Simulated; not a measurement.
# Charge states of V_O(2) in NbPO₅

An O vacancy (V_O(2)) in NbPO₅ (P4/n), in a supercell of 56 atoms, by PBEsol. The number in brackets tells inequivalent sites apart, in the order of the run's input. Formation energies are given with chemical potentials of the pure elements. For O this is the O-rich limit, where the defect costs the most; other conditions shift all charge states alike. Each straight piece belongs to one charge state, whose charge is the slope; dots mark the transition levels.

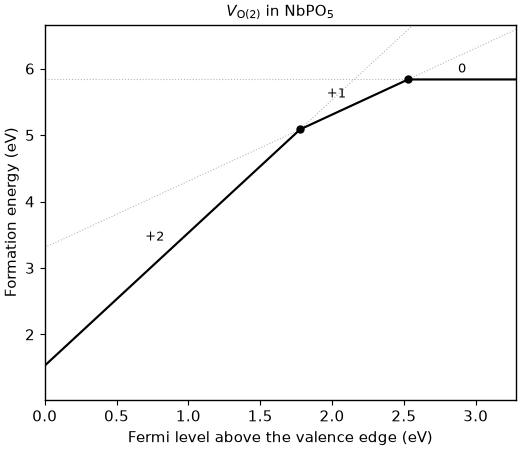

## Exercises

1. Which charge state is the lowest with the Fermi level 1.3 eV above the valence edge, and what does the defect cost there?
2. Where is the level ε(+2/+1)?

## Answers

1. +2, at 4.13 eV.
2. 1.78 eV above the valence edge, which is 1.50 eV below the conduction edge.

Charge states from +2 to −1 were run. In charge state −1 carriers would sit in a band of the host, so it is left out. The corrections for finite cell size reach 0.81 eV. The gap of 3.28 eV is that of PBEsol, which is as a rule too small; with a hybrid functional levels can move by several tenths of an eV too. The host's structure is taken as given; whether NbPO₅ has it at room conditions isn't tested.

Values given without a source come from calculations.

Wall times in the study that this comes from, which may hold more runs than are used here, all on 4 threads of Arm Neoverse V1, shared host:

| run | level | formula | atoms | charge | k-mesh | cutoff | runs | wall time |
| --- | --- | --- | --- | --- | --- | --- | --- | --- |
| relaxation of atoms | PBEsol, spin-polarised | Nb8P8O39 | 55 | -1 | 1×1×1 | 420 eV | 1 | 5 min |
| relaxation of atoms | PBEsol | Nb8P8O39 | 55 | 0 | 1×1×1 | 420 eV | 1 | 79 s |
| relaxation of atoms | PBEsol, spin-polarised | Nb8P8O39 | 55 | +1 | 1×1×1 | 420 eV | 1 | 4.3 min |
| relaxation of atoms | PBEsol | Nb8P8O39 | 55 | +2 | 1×1×1 | 420 eV | 1 | 68 s |
| relaxation of atoms | PBEsol, spin-polarised | Nb8P8O39 | 55 | 0 | 1×1×1 | 420 eV | 1 | 4.8 min |
| relaxation of atoms | PBEsol | NbPO5 | 28 | 0 | 1×1×2 | 420 eV | 1 | 9.1 s |
| SCF and bands | PBEsol | NbPO5 | 14 | 0 | 5×5×7 | 420 eV | 2 | 84 to 85 s each |
| SCF and fields at the nuclei, from a saved state | PBEsol, spin-polarised | Nb8P8O39 | 55 | -1 | 2×2×2 | 420 eV | 1 | 2.5 min |
| SCF, from a saved state | PBEsol | Nb8P8O39 | 55 | 0 | 2×2×2 | 420 eV | 4 | 56 s to 1.8 min each |
| SCF and fields at the nuclei, from a saved state | PBEsol, spin-polarised | Nb8P8O39 | 55 | +1 | 2×2×2 | 420 eV | 1 | 2.1 min |
| SCF, from a saved state | PBEsol | Nb8P8O39 | 55 | +2 | 2×2×2 | 420 eV | 1 | 49 s |
| SCF and fields at the nuclei, from a saved state | PBEsol, spin-polarised | Nb8P8O39 | 55 | 0 | 2×2×2 | 420 eV | 1 | 2 min |
| SCF | PBEsol | NbPO5 | 28 | 0 | 2×2×4 | 420 eV | 1 | 12 s |
| place-levels (post-processing) | PBEsol | Nb8P8O39 | 55 | 0 | – | – | 1 | 0.55 s |

Each time is that of one step. Some steps read the files of earlier runs, which need not all be listed here.
